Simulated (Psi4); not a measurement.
**HSE06/def2-SVP run of C4H6 (methylenecyclopropane)**

What is the energy change on altering one bond length of C4H6 (methylenecyclopropane) at HSE06/def2-SVP? The job is set up through a Python script.

Program for the calculation: Psi4 1.11.

1 further run of the same task is left out (set aside as unsound or not needed).

**The experiment to reproduce.**

From NIST CCCBDB, for the gas: dipole moment 0.4 D.

The results are compared with them further down.

## Step 1: Starting point

C4H6: 10 atoms, total charge 0, spin state singlet. As SMILES, `C=C1CC1`. The coordinates come from a PBE0-D4/def2-TZVP relaxation.

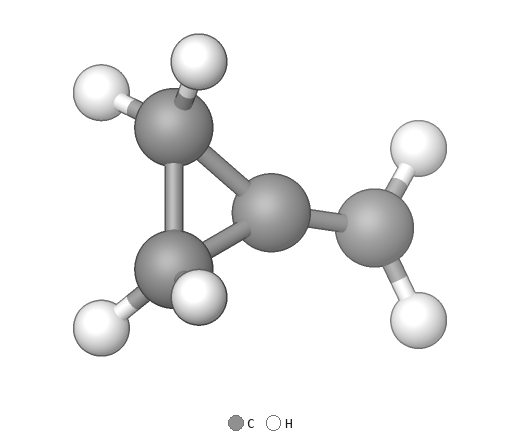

The structure, seen from a chosen angle (carbon grey, hydrogen white).

## Step 2: Energy and forces at HSE06/def2-SVP

File c4h6.xyz:

```xyz
10
C4H6
C     -1.246550     0.749310    -0.827290
C     -0.267200     0.160900    -0.177320
C      0.559730    -1.024530     0.014480
C      0.756050     0.233700     0.858730
H     -1.784520     0.237140    -1.617880
H     -1.546990     1.765000    -0.593050
H      0.122140    -1.892780     0.496620
H      1.316520    -1.257730    -0.727620
H      1.642590     0.831980     0.674530
H      0.448240     0.197000     1.898790
```

File c4h6.py:

```python
import psi4

psi4.set_memory('2200 MB')
psi4.set_num_threads(1)
psi4.core.set_output_file('run.log', False)

with open('c4h6.xyz') as f:
    atoms = ''.join(f.readlines()[2:])
geom = psi4.geometry('0 1\n' + atoms + 'symmetry c1')

psi4.set_options(dict(puream=True, e_convergence=1e-09, d_convergence=1e-08, scf_type='pk', dft_radial_points=99, dft_spherical_points=590))

e = psi4.gradient("hse06/def2-SVP", molecule=geom)
print('gradient / Eh bohr^-1')
print(e.np.round(6))
```

Launch:

```sh
$ python c4h6.py
```

run.log:

```text
[...]
  Running in c1 symmetry.
[...]
  Nuclear repulsion =  109.841328026257159
[...]
  Multiplicity = 1
[...]
  Nalpha       = 15
  Nbeta        = 15
[...]
    Number of basis functions: 86
[...]
   @RKS iter   1:  -155.35326355203000   -1.39012e-02   8.49646e-03 ADIIS/DIIS
[...]
   @RKS iter  10:  -155.67170839938689    2.46160e-10   2.02863e-09 DIIS
[...]
    Orbital Energies [Eh]
    ---------------------
    Doubly Occupied:
       1A    -10.229524     2A    -10.225364     3A    -10.225252
       4A    -10.212532     5A     -0.871691     6A     -0.716236
       7A     -0.604812     8A     -0.530227     9A     -0.478707
      10A     -0.464899    11A     -0.429840    12A     -0.366592
      13A     -0.308745    14A     -0.289572    15A     -0.256351
[...]
  @RKS Final Energy:  -155.67170839938689
   => Energetics <=
    Nuclear Repulsion Energy =            109.8413280262571590
    One-Electron Energy =                -425.2668553466577350
    Two-Electron Energy =                 178.2277558995505160
    DFT Exchange-Correlation Energy =     -18.4739369785368233
    Empirical Dispersion Energy =           0.0000000000000000
    VV10 Nonlocal Energy =                  0.0000000000000000
    Total Energy =                       -155.6717083993868869
[...]
 Multipole Moments:
 ------------------------------------------------------------------------------------
     Multipole            Electronic (a.u.)      Nuclear  (a.u.)        Total (a.u.)
 ------------------------------------------------------------------------------------
 L = 1.  Multiply by 2.5417464519 to convert [e a0] to [Debye]
 Dipole X            :         -0.2989410            0.4120741            0.1131331
 Dipole Y            :          0.1804253           -0.2484925           -0.0680672
 Dipole Z            :         -0.1983404            0.2734950            0.0751546
 Magnitude           :                                                    0.1519225
[...]
  -Total Gradient:
     Atom            X                  Y                   Z
    ------   -----------------  -----------------  -----------------
       1        0.003604280203    -0.002171844928     0.002380561911
       2       -0.004561727178     0.002776985598    -0.003017181294
       3        0.000243639768    -0.005150842447    -0.002417531504
       4        0.001673498238     0.003966349453     0.003692750782
       5        0.003270961764     0.003038332893     0.004763641352
       6        0.001835506825    -0.006115398788    -0.001369557270
       7        0.002803821472     0.005998802875    -0.002908608956
       8       -0.004888084335     0.001906306151     0.004966901630
       9       -0.005833917084    -0.004171022921     0.000895363449
      10        0.001852378041    -0.000077892609    -0.006986090494
[...]
```

The script printed:

```text
gradient / Eh bohr^-1
[[ 3.604e-03 -2.172e-03  2.381e-03]
 [-4.562e-03  2.777e-03 -3.017e-03]
 [ 2.440e-04 -5.151e-03 -2.418e-03]
 [ 1.673e-03  3.966e-03  3.693e-03]
 [ 3.271e-03  3.038e-03  4.764e-03]
 [ 1.836e-03 -6.115e-03 -1.370e-03]
 [ 2.804e-03  5.999e-03 -2.909e-03]
 [-4.888e-03  1.906e-03  4.967e-03]
 [-5.834e-03 -4.171e-03  8.950e-04]
 [ 1.852e-03 -7.800e-05 -6.986e-03]]
```

It took 64 s on 1 thread of AMD EPYC 7R43 (Zen 3), shared host; peak memory 0.99 GiB.

## Step 3: The distorted shape, same level

File c4h6.xyz:

```xyz
10
C4H6
C     -1.115291     1.009748    -0.971912
C     -0.135941     0.421338    -0.321942
C      0.690989    -0.764092    -0.130142
C      0.887309     0.494138     0.714108
H     -1.653261     0.497578    -1.762502
H     -1.415731     2.025438    -0.737672
H      0.122140    -1.892780     0.496620
H      1.447779    -0.997292    -0.872242
H      1.773849     1.092418     0.529908
H      0.579499     0.457438     1.754168
```

File run.py:

```python
import psi4

psi4.set_memory(2200000000)
psi4.set_num_threads(1)
psi4.set_output_file('run.log', False)

with open('c4h6.xyz') as f:
    atoms = ''.join(f.readlines()[2:])
molecule = psi4.geometry('0 1\n' + atoms + 'symmetry c1\nno_reorient\nno_com')

options = {'basis': 'def2-SVP', 'reference': 'rks', 'puream': True, 'e_convergence': 1e-09, 'd_convergence': 1e-08, 'scf_type': 'pk', 'dft_radial_points': 99, 'dft_spherical_points': 590}
psi4.set_options(options)

result, w = psi4.gradient('hse06', return_wfn=True)
print('gradient / Eh bohr^-1')
print(result.np.round(6))
print(f'energy = {w.energy():.10f} Eh')
```

Launch:

```sh
$ python run.py
```

run.log (excerpt; [...] marks lines left out):

```text
[...]
  Running in c1 symmetry.
[...]
  Nuclear repulsion =  108.714692115461602
[...]
  Multiplicity = 1
[...]
  Nalpha       = 15
  Nbeta        = 15
[...]
    Number of basis functions: 86
[...]
   @RKS iter   1:  -155.28888923712870   -4.90012e-02   8.72089e-03 DIIS/ADIIS
[...]
   @RKS iter  12:  -155.63559511198173   -2.87059e-11   1.25551e-09 DIIS
[...]
  @RKS Final Energy:  -155.63559511198173
   => Energetics <=
    Nuclear Repulsion Energy =            108.7146921154616024
    One-Electron Energy =                -423.0139436802146520
    Two-Electron Energy =                 177.0673873234773339
    DFT Exchange-Correlation Energy =     -18.4037308707060383
    Empirical Dispersion Energy =           0.0000000000000000
    VV10 Nonlocal Energy =                  0.0000000000000000
    Total Energy =                       -155.6355951119817291
[...]
 Multipole Moments:
 ------------------------------------------------------------------------------------
     Multipole            Electronic (a.u.)      Nuclear  (a.u.)        Total (a.u.)
 ------------------------------------------------------------------------------------
 L = 1.  Multiply by 2.5417464519 to convert [e a0] to [Debye]
 Dipole X            :         -5.2094879            5.3227368            0.1132488
 Dipole Y            :        -15.3681615           15.4004969            0.0323354
 Dipole Z            :          9.2138652           -9.1671521            0.0467130
 Magnitude           :                                                    0.1267004
[...]
  -Total Gradient:
     Atom            X                  Y                   Z
    ------   -----------------  -----------------  -----------------
       1        0.004255384957    -0.002813674558     0.003204000757
       2       -0.004234340685     0.008901338113    -0.004137591646
       3        0.038747836330     0.059310846555    -0.043212016853
       4        0.002134629953     0.007275375504     0.002224168896
       5        0.003506919685     0.003291109180     0.004340758911
       6        0.001478519140    -0.006259241210    -0.001091194217
       7       -0.037388127869    -0.071955285438     0.041414072357
       8       -0.003652585821     0.006810916907     0.003530665611
       9       -0.006752981214    -0.003860292587     0.000680621608
      10        0.001905632019    -0.000700663446    -0.006953553111
[...]
```

On the terminal:

```text
gradient / Eh bohr^-1
[[ 0.004255 -0.002814  0.003204]
 [-0.004234  0.008901 -0.004138]
 [ 0.038748  0.059311 -0.043212]
 [ 0.002135  0.007275  0.002224]
 [ 0.003507  0.003291  0.004341]
 [ 0.001479 -0.006259 -0.001091]
 [-0.037388 -0.071955  0.041414]
 [-0.003653  0.006811  0.003531]
 [-0.006753 -0.00386   0.000681]
 [ 0.001906 -0.000701 -0.006954]]
energy = -155.6355951120 Eh
```

Wall time 71 s (1 thread of AMD EPYC 7R43 (Zen 3), shared host); peak memory 0.98 GiB.

## Step 4: Results

Level: HSE06/def2-SVP.

| quantity | value |
| --- | --- |
| first shape: total energy | -155.67171 Eh |
| first shape: dipole moment | 0.39 D |
| first shape: HOMO energy | -6.98 eV |
| first shape: LUMO energy | -0.06 eV |
| first shape: HOMO–LUMO gap | 6.92 eV |
| first shape: largest force on an atom | 0.372 eV/Å |
| distorted shape: total energy | -155.63560 Eh |
| distorted shape: dipole moment | 0.32 D |
| distorted shape: HOMO energy | -6.99 eV |
| distorted shape: LUMO energy | -0.53 eV |
| distorted shape: HOMO–LUMO gap | 6.46 eV |
| distorted shape: largest force on an atom | 4.682 eV/Å |
| energy change with the C3–H7 bond stretched from 1.085 to 1.411 Å | 0.983 eV |

What this shows: With the C3–H7 bond stretched from 1.085 to 1.411 Å the energy rises by 0.98 eV (22.7 kcal/mol). The first shape isn't relaxed at this level, so the change isn't measured from a minimum. The largest force (first shape) is 0.37 eV/Å: the shape isn't a stationary point for this species at this level. The measured dipole moment is 0.40 D (NIST CCCBDB); the computed value is 0.01 D (3 %) too low.
